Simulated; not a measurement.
**Single-point calculation, with input and output: Hf4S8F**

The run: single-point calculation of Hf4S8F (defect cell, 13 atoms in the cell). Method and program: DFT LDA+D3(BJ), scalar-relativistic, plane waves, PAW, PAW set soft_1, no spin polarisation.

The structure derives from a Materials Project entry. Figures and captions count atoms from 1; the log counts them from 0 in places.

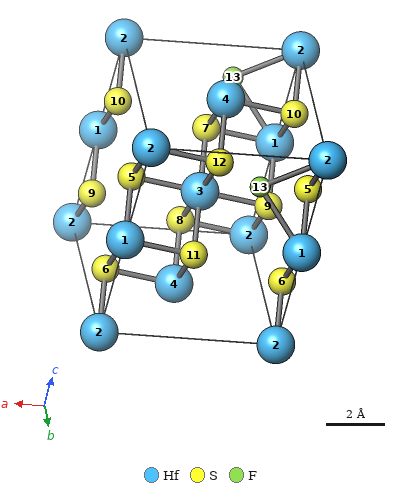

**Figure 1.** The structure (ball-and-stick view of the cell of the calculation, seen at an oblique angle; atoms are numbered from 1 in the order of the input).

Results in brief:

| quantity | value |
| --- | --- |
| outcome | converged |
| electrons treated | 159 |
| free energy | −69678.1443 eV |
| Fermi energy | 11.169 eV |
| gap on the k-point mesh | none (metallic) |
| pressure | 6.67 GPa |
| largest force (length of the vector) | 3.693 eV/Å |
| hardware | 4 threads of Arm Neoverse N1, 98 GiB of memory available, shared host |
| wall time | 2.8 min (CPU time 11 min) |
| peak memory | 1.4 GiB |

Remarks:

Notes on the run: the PAW datasets were made with another functional; the dispersion correction has no parameters fitted for this combination and takes those fitted for PBE. Spin–orbit coupling is left out, which matters for Hf. The cell holds an odd number of electrons but the run has no spin polarisation, so it comes out as a metal.

The input:
```yaml
crystal:
  lattice:
    - [1.7533947247, 3.0369687489, -5.4360741668]
    - [1.7533947247, 3.0369687489, 5.4360741668]
    - [3.5067894494, -6.0739374978, 0.0]
  atoms:
    - { symbol: Hf, position: [0.0, 0.0, 0.5] }
    - { symbol: Hf, position: [0.0, 0.0, 0.0] }
    - { symbol: Hf, position: [0.5, 0.5, 0.5] }
    - { symbol: Hf, position: [0.5, 0.5, 0.0] }
    - { symbol: S, position: [0.9673928114, 0.6992738553, 0.6666666667] }
    - { symbol: S, position: [0.9673928114, 0.6992738553, 0.1666666667] }
    - { symbol: S, position: [0.4673928114, 0.1992738553, 0.6666666667] }
    - { symbol: S, position: [0.4673928114, 0.1992738553, 0.1666666667] }
    - { symbol: S, position: [0.0326071886, 0.3007261447, 0.3333333333] }
    - { symbol: S, position: [0.0326071886, 0.3007261447, 0.8333333333] }
    - { symbol: S, position: [0.5326071886, 0.8007261447, 0.3333333333] }
    - { symbol: S, position: [0.5326071886, 0.8007261447, 0.8333333333] }
    - { symbol: F, position: [-0.6666666667, 0.0, 0.8333333333] }
basis:
  ecutwfc: 420
kpoints:
  mp_grid: { grid: [6, 6, 6] }
hamiltonian:
  xc: lda
  pseudopotentials: { kind: paw, paw: { folder: soft_1 } }
  dispersion: d3bj
scf:
  occupations: { method: gaussian, width: 0.15 }
output:
  forces: true
  stress: true
  eigenvalues: true
  write_density: true
  write_potential: true
  elf: true
  volumetric_format: npy
```

Launched with:
```bash
dft run input.yaml --threads 4 --pin off --max-ram 8192MiB --backend cpu --events-out ev --progress --plain --runs-dir out
```

The program's output:
```
Warning: [file] the record states the generating functional pbe (its physics header spells it `PBE`), which answers neither for hamiltonian.xc's functional nor for the lda family's — results may be inconsistent (PPs are generated against a specific XC)
Warning: [file] the record states the generating functional pbe (its physics header spells it `PBE`), which answers neither for hamiltonian.xc's functional nor for the lda family's — results may be inconsistent (PPs are generated against a specific XC)
Warning: [file] the record states the generating functional pbe (its physics header spells it `PBE`), which answers neither for hamiltonian.xc's functional nor for the lda family's — results may be inconsistent (PPs are generated against a specific XC)
Warning: the engine holds no damping parameters fitted to this dispersion correction and functional, so the run takes those fitted to pbe (hamiltonian.dispersion, under Limitations)
Engine: dft, aarch64-unknown-linux-gnu
Pseudopotentials: kind: paw
Pseudopotential: Hf, paw, valence charge 26, recommended cutoff 420 eV (normal), [file]
Pseudopotential: S, paw, valence charge 6, recommended cutoff 420 eV (normal), [file]
Pseudopotential: F, paw, valence charge 7, recommended cutoff 420 eV (normal), [file]
Functional definition: SPW92
  exchange = slater_x
  correlation = pw_c
Crystal: 13 atoms, lattice volume = 231.577 Å³
Basis set: ecut = 420 eV, 4509 PW (Γ)
Bands: 96, of which v1, the nominal top of the filled ones, is band 80 counted from 1 (79 counted from 0)
Symmetry: 2 space group operations
Space group: Cm (ITA 8), of the structure as read, at distance tolerance 6.1e-5 Å
k-points: 68 of 216 (time reversal used)
Non-local potential: Hf, projectors of the file, l = 0: 3, l = 1: 2, l = 2: 2, l = 3: 3
Non-local potential: S, projectors of the file, l = 0: 2, l = 1: 2, l = 2: 1
Non-local potential: F, projectors of the file, l = 0: 2, l = 1: 2, l = 2: 1
PAW form: soft (Blöchl's): semilocal exchange-correlation on the pseudo side does not see the compensation charge
PAW frozen core: Hf, regenerated for the run's functional, and the local potential with it (the file was generated under x = pbe(κ = 0.804, μ = 0.2195149727645171), c = pbe(β = 0.06672455060314922))
PAW frozen core: S, regenerated for the run's functional, and the local potential with it (the file was generated under x = pbe(κ = 0.804, μ = 0.2195149727645171), c = pbe(β = 0.06672455060314922))
PAW frozen core: F, regenerated for the run's functional, and the local potential with it (the file was generated under x = pbe(κ = 0.804, μ = 0.2195149727645171), c = pbe(β = 0.06672455060314922))
PAW one-centre angular grid: Hf, 590 points (default); XC on 64 Gauss nodes
PAW one-centre angular grid: S, 110 points (default); XC on 64 Gauss nodes
PAW one-centre angular grid: F, 110 points (default); XC on 64 Gauss nodes
Initial density: superposition of atomic densities (chi_scale 0.1, normalization cell, long waves kept (reshape's long-wave potential 0.10 eV rms))
Initial wavefunctions: pseudopotential atomic-orbital guess
Functional: x = slater, c = lda
SCF iter   1: F=—  HF=-69746.185546 eV  |F-HF|=—  |Δ(HF+E_count)|=         —  Δρ=3.19e-1  dr2=4.76e2  ethr=3.10e-3  ⟨swp⟩=7.3  Hψ=27281  notcnv=0  defer=1
preconditioner: auto → Kerker (q_TF=auto, 2.563 Å⁻¹)  [metal: Δε(μ)=0.002 eV  Ē_g=13.223 eV  σ=0.150 eV  W_gap=0.01  n_scr=70 (ndim 8)  ℏωp=27.5 eV  f_vac=0.002  D(μ)=9.23/eV (n_scr^D=70)]
SCF iter   2: F=—  HF=-69692.940274 eV  |F-HF|=—  |Δ(HF+E_count)|=    5.32e1  Δρ=1.61e-1  dr2=5.90e1  ethr=3.10e-3  ⟨swp⟩=5.6  Hψ=30720  notcnv=0  defer=431
SCF iter   3: F=—  HF=-69682.907716 eV  |F-HF|=—  |Δ(HF+E_count)|=    1.00e1  Δρ=5.61e-2  dr2=2.17e1  ethr=3.10e-3  ⟨swp⟩=4.3  Hψ=15248  notcnv=0  defer=542
SCF iter   4: F=—  HF=-69679.355065 eV  |F-HF|=—  |Δ(HF+E_count)|=    3.55e0  Δρ=3.30e-2  dr2=7.16e0  ethr=3.10e-3  ⟨swp⟩=3.7  Hψ=12641  notcnv=0  defer=609
SCF iter   5: F=—  HF=-69678.381012 eV  |F-HF|=—  |Δ(HF+E_count)|=   9.74e-1  Δρ=9.20e-3  dr2=6.65e-1  ethr=3.10e-3  ⟨swp⟩=4.2  Hψ=10831  notcnv=0  defer=523
SCF iter   6: F=—  HF=-69678.197349 eV  |F-HF|=—  |Δ(HF+E_count)|=   1.84e-1  Δρ=6.20e-3  dr2=9.77e-2  ethr=4.18e-4  ⟨swp⟩=2.2  Hψ=12990  notcnv=0  defer=611
SCF iter   7: F=—  HF=-69678.152735 eV  |F-HF|=—  |Δ(HF+E_count)|=   4.46e-2  Δρ=5.13e-3  dr2=6.09e-2  ethr=6.14e-5  ⟨swp⟩=2.0  Hψ=11440  notcnv=0  defer=611
SCF iter   8: F=—  HF=-69678.145684 eV  |F-HF|=—  |Δ(HF+E_count)|=   7.05e-3  Δρ=1.74e-3  dr2=5.87e-3  ethr=3.83e-5  ⟨swp⟩=2.4  Hψ=10249  notcnv=0  defer=611
SCF iter   9: F=—  HF=-69678.144449 eV  |F-HF|=—  |Δ(HF+E_count)|=   1.23e-3  Δρ=2.07e-4  dr2=2.68e-4  ethr=3.69e-6  ⟨swp⟩=2.0  Hψ=11808  notcnv=0  defer=612
SCF iter  10: F=—  HF=-69678.144453 eV  |F-HF|=—  |Δ(HF+E_count)|=   3.19e-6  Δρ=2.04e-4  dr2=1.41e-4  ethr=1.69e-7  ⟨swp⟩=2.5  Hψ=11173  notcnv=0  defer=612
SCF iter  11: F=—  HF=-69678.144403 eV  |F-HF|=—  |Δ(HF+E_count)|=   5.00e-5  Δρ=7.16e-5  dr2=2.69e-5  ethr=8.86e-8  ⟨swp⟩=3.0  Hψ=11245  notcnv=0  defer=612
SCF iter  12: F=—  HF=-69678.144350 eV  |F-HF|=—  |Δ(HF+E_count)|=   5.23e-5  Δρ=2.56e-5  dr2=4.12e-6  ethr=1.69e-8  ⟨swp⟩=2.6  Hψ=11140  notcnv=0  defer=612
SCF iter  13: F=—  HF=-69678.144350 eV  |F-HF|=—  |Δ(HF+E_count)|=   7.06e-7  Δρ=1.10e-5  dr2=7.03e-7  ethr=2.59e-9  ⟨swp⟩=2.8  Hψ=10993  notcnv=0  defer=612
SCF iter  14: F=—  HF=-69678.144350 eV  |F-HF|=—  |Δ(HF+E_count)|=   1.09e-7  Δρ=4.71e-6  dr2=1.13e-7  ethr=4.42e-10  ⟨swp⟩=2.0  Hψ=9414  notcnv=0  defer=612
SCF iter  15: F=-69678.144350 eV  HF=-69678.144350 eV  |F-HF|=5.92e-8  |Δ(HF+E_count)|=  2.18e-10  Δρ=2.14e-6  dr2=1.71e-8  ethr=6.29e-11  ⟨swp⟩=20.2  Hψ=64312  notcnv=0
SCF 1 converged in 15 iterations: F = -69678.144350 eV  dr2 = 1.71e-8
  greatest PAW one-centre occupation: 0.998 electrons in one spin orbital (limit 2), on the Hf atom at site 1 (counted from 0), in its partial waves of l = 3
```

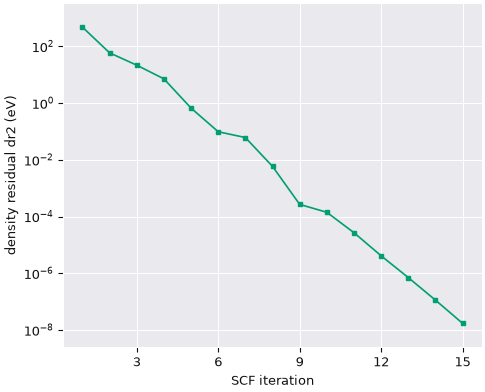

**Figure 2.** Convergence of the self-consistent field: density residual dr2 against the SCF iteration. The residual falls at every step.

```
SCF converged after 15 iterations
Free energy (F): -69678.144350 eV
Harris-Foulkes:  -69678.144350 eV  (|F-HF|=5.92e-8)
Internal energy: -69678.044928 eV  (E = F + TS)
E sigma→0 (E₀):  -69678.094639 eV
Entropy (-TS):   -0.099421 eV (-7.648 meV/atom)
Fermi energy:    11.168503 eV
--- Per-component energies (eV) ---
  E_band       = -548.695437
  E_kinetic    = 2701.129246
  E_local      = -35308.357260  (includes V_loc(G=0)·N_el)
  E_nonlocal   = 677.181135
  E_hartree    = 16803.830312
  E_xc         = -1847.927895
  E_vxc        = -1793.237522  (∫ρ·V_xc dr)
  E_paw        = -34630.635677  (= ΣΔE_a)
  E_vpaw       = -433.065783  (= ΣTr[D̂ρ^β])
  E_aug_tail   = 0.001005  (compensation charges beyond the density's cutoff)
  E_ewald      = -18079.605299
  E_disp       = -4.827682  (pairwise vdW)
  E_core_change = 11.167185  (= ΣΔE_core)
  E_smearing   = -0.099421  (= −TS)
  E_closure    = -0.000000  (closes the sum)
  Σ components = -69678.144350   (vs F -69678.144350, Δ=0.00e0)
--- Forces (eV/Å), atoms counted from 1 ---
  atom   1  Hf    -0.13164039     0.07600261     0.13261154
  atom   2  Hf    -0.23412583    -0.26657188     0.28363406
  atom   3  Hf     0.27201182    -0.15704609     0.46655464
  atom   4  Hf     0.11379510     0.33604485     0.28363406
  atom   5  S     -3.22860568    -1.78267233     0.19454543
  atom   6  S      0.07020303    -0.04053174    -0.08407366
  atom   7  S     -0.07046331     3.68739070     0.19454543
  atom   8  S      3.15983367    -1.82433082     0.12863717
  atom   9  S     -0.09394065    -0.09013304     0.04799718
  atom  10  S     -0.02802133     0.01617812    -0.01578854
  atom  11  S      0.03108718     0.12642151     0.04799718
  atom  12  S      0.05883667    -0.03396937    -2.44549307
  atom  13  F      0.08099601    -0.04676307     0.76523680
  max |Σ_I F_I| component: 3.82e-5 eV/Å
--- Stress (GPa, compression-positive) ---
        7.776814       0.007352      -0.020062
        0.007352       7.785304       0.011583
       -0.020062       0.011583       4.454370
  P = ⅓ Tr σ = 6.6722 GPa (66.722 kbar)
--- Band table (eV; the first three rows and the last of 68) ---
  k-point 0: bands = ["-50.9087", "-50.8997", "-50.8966", "-50.5841", "-19.8071", "-19.7297", "-19.7153", "-19.6370", "-19.5946", "-19.5906", "-19.5470", "-19.5291", "-19.5176", "-19.3085", "-19.2919", "-19.2461", "-13.0603", "-2.6669", "-1.7137", "-1.6713", "-1.2959", "-1.2306", "-1.1256", "-1.1115", "-1.0651", "-0.8843", "-0.8790", "-0.8761", "-0.8744", "-0.8744", "-0.8700", "-0.8659", "-0.8659", "-0.8601", "-0.8593", "-0.8591", "-0.8564", "-0.8540", "-0.8479", "-0.8465", "-0.8464", "-0.8412", "-0.6993", "-0.6501", "-0.6288", "-0.5664", "-0.5606", "-0.5395", "-0.5345", "-0.4352", "-0.3232", "-0.2795", "-0.1766", "3.8461", "4.1838", "4.2519", "5.3004", "5.4834", "5.7924", "6.1891", "6.9193", "7.2166", "7.9021", "7.9234", "7.9444", "7.9787", "8.1706", "8.2286", "8.3401", "8.7482", "9.0044", "9.1669", "9.7781", "10.2008", "10.2943", "10.5496", "10.6411", "11.1435", "11.1487", "11.2838", "11.5745", "11.7728", "12.0550", "12.8551", "12.8632", "13.3763", "15.1422", "15.2161", "15.2231", "15.3720", "15.4110", "15.5051", "15.9843", "16.1185", "16.3214", "16.3231"]
  k-point 1: bands = ["-50.9082", "-50.9002", "-50.8966", "-50.5841", "-19.7929", "-19.7180", "-19.7062", "-19.6336", "-19.5954", "-19.5945", "-19.5562", "-19.5429", "-19.5169", "-19.3115", "-19.3025", "-19.2465", "-13.0599", "-2.5991", "-1.6865", "-1.6726", "-1.3612", "-1.1978", "-1.1333", "-1.1119", "-1.0575", "-0.8835", "-0.8776", "-0.8755", "-0.8744", "-0.8741", "-0.8701", "-0.8657", "-0.8649", "-0.8596", "-0.8575", "-0.8567", "-0.8553", "-0.8542", "-0.8481", "-0.8442", "-0.8412", "-0.8292", "-0.6987", "-0.6612", "-0.6341", "-0.5667", "-0.5606", "-0.5395", "-0.5346", "-0.4560", "-0.3569", "-0.3402", "-0.2033", "3.8901", "4.1395", "4.2738", "5.4445", "5.6381", "5.9750", "6.2746", "6.8367", "7.1759", "7.7035", "7.8955", "7.9254", "8.0479", "8.1232", "8.2777", "8.5625", "8.7641", "8.9221", "9.1637", "9.5072", "9.9967", "10.0888", "10.2703", "10.3179", "10.8811", "11.1480", "11.2581", "11.8412", "11.8939", "12.2914", "12.8615", "13.0802", "13.4939", "14.8921", "15.0112", "15.0229", "15.2772", "15.2917", "15.4066", "15.9121", "16.1334", "16.4249", "16.5632"]
  k-point 2: bands = ["-50.9070", "-50.9014", "-50.8966", "-50.5841", "-19.7592", "-19.6869", "-19.6829", "-19.6248", "-19.6080", "-19.6026", "-19.5778", "-19.5756", "-19.5143", "-19.3253", "-19.3175", "-19.2472", "-13.0592", "-2.4216", "-1.7609", "-1.6255", "-1.3818", "-1.2122", "-1.1533", "-1.1039", "-1.0465", "-0.8812", "-0.8758", "-0.8743", "-0.8737", "-0.8733", "-0.8704", "-0.8663", "-0.8645", "-0.8597", "-0.8561", "-0.8553", "-0.8537", "-0.8503", "-0.8493", "-0.8412", "-0.8239", "-0.8035", "-0.6986", "-0.6980", "-0.6291", "-0.5674", "-0.5618", "-0.5396", "-0.5345", "-0.4767", "-0.4473", "-0.4192", "-0.2829", "3.9700", "4.0640", "4.3127", "5.8259", "5.9960", "6.2505", "6.6424", "6.6504", "7.1683", "7.4909", "7.7568", "7.9770", "8.0528", "8.1563", "8.3290", "8.3399", "8.7920", "8.8379", "9.1010", "9.1011", "9.5256", "9.6011", "9.9348", "10.0893", "10.5233", "11.1149", "11.1493", "12.0290", "12.5331", "12.5764", "12.8945", "13.5488", "13.8154", "14.1897", "14.3999", "14.5648", "14.8545", "15.2422", "15.3738", "16.1200", "16.2715", "16.4578", "16.6543"]
  k-point 67: bands = ["-50.9061", "-50.9022", "-50.8966", "-50.5842", "-19.7386", "-19.6586", "-19.6578", "-19.6324", "-19.6235", "-19.6179", "-19.5941", "-19.5847", "-19.5128", "-19.3375", "-19.3206", "-19.2476", "-13.0540", "-1.8821", "-1.7397", "-1.6135", "-1.5572", "-1.3713", "-1.1474", "-1.1447", "-1.0998", "-0.8792", "-0.8765", "-0.8737", "-0.8722", "-0.8717", "-0.8700", "-0.8675", "-0.8659", "-0.8596", "-0.8567", "-0.8553", "-0.8540", "-0.8496", "-0.8412", "-0.8168", "-0.8099", "-0.8058", "-0.7256", "-0.7067", "-0.6956", "-0.5953", "-0.5678", "-0.5637", "-0.5405", "-0.5344", "-0.4876", "-0.4805", "-0.4414", "3.8582", "4.3167", "4.3875", "6.3534", "6.3922", "6.5948", "6.6799", "7.0669", "7.1128", "7.2438", "7.3150", "8.0090", "8.0827", "8.1064", "8.1385", "8.3116", "8.3350", "8.6614", "9.0059", "9.0323", "9.1022", "9.4543", "9.7705", "9.8113", "10.2432", "11.1852", "11.2214", "12.2100", "12.4429", "13.1812", "13.2982", "14.1372", "14.1543", "14.2356", "14.3205", "14.6732", "14.8251", "15.1471", "15.2887", "16.1466", "16.1846", "16.2131", "16.4121"]
```

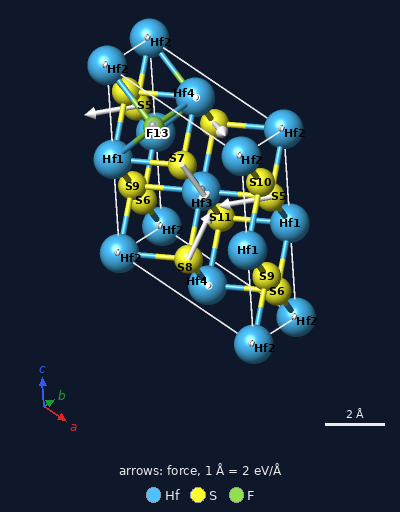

**Figure 3.** Forces on the atoms as white arrows (ball-and-stick view of the cell of the calculation, seen slightly off an axis; atoms are numbered from 1 in the order of the input); the smallest are left out. The largest act on S5, S7 (3.69 eV/Å); S8 (3.65 eV/Å); S12 (2.45 eV/Å). The geometry is not a stationary point of this energy.

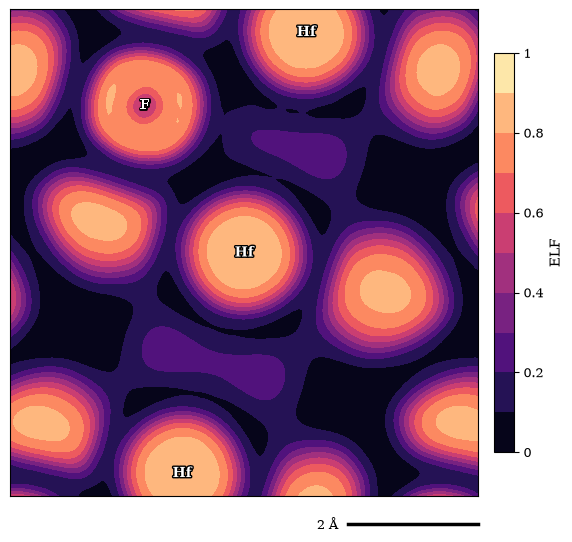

**Figure 4.** ELF on the (101̄) plane of the calculation cell. Hf–F (2.72 Å): the ELF is about 0.05 at the midpoint; a polar contact without a shared pair, in a metal. The strong features right at Hf lie inside the PAW spheres (semicore, d or f shells) and say nothing about bonding. Core electrons are frozen (PAW), so the fields are smoothed inside the atomic spheres.

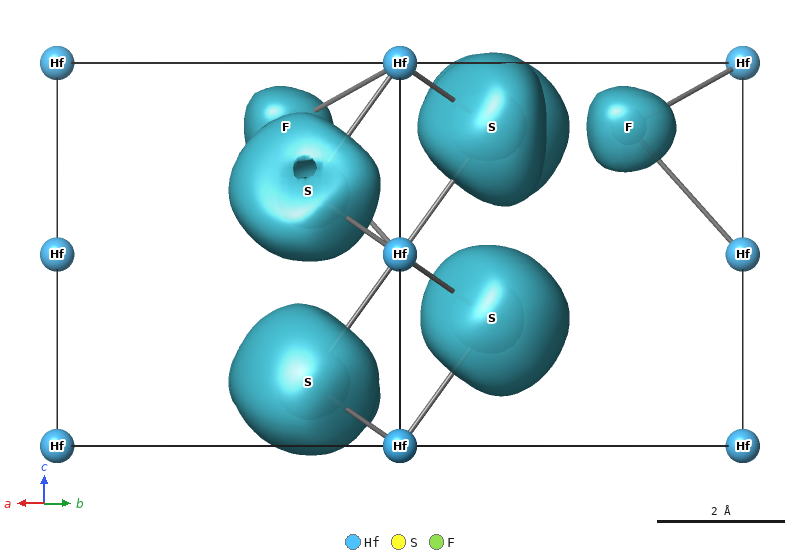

**Figure 5.** Isosurface of the ELF at 0.7 (cyan), seen along [110]. Core shells and regions of very low density are left out. Sticks mark near contacts. The outline is the calculation cell. Profiles from the grid: Hf–S (2.49 Å): the ELF is about 0.40 at the midpoint; no shared pair; the contact is polar. Hf–F (2.72 Å): the ELF is about 0.05 at the midpoint; a polar contact without a shared pair, in a metal.
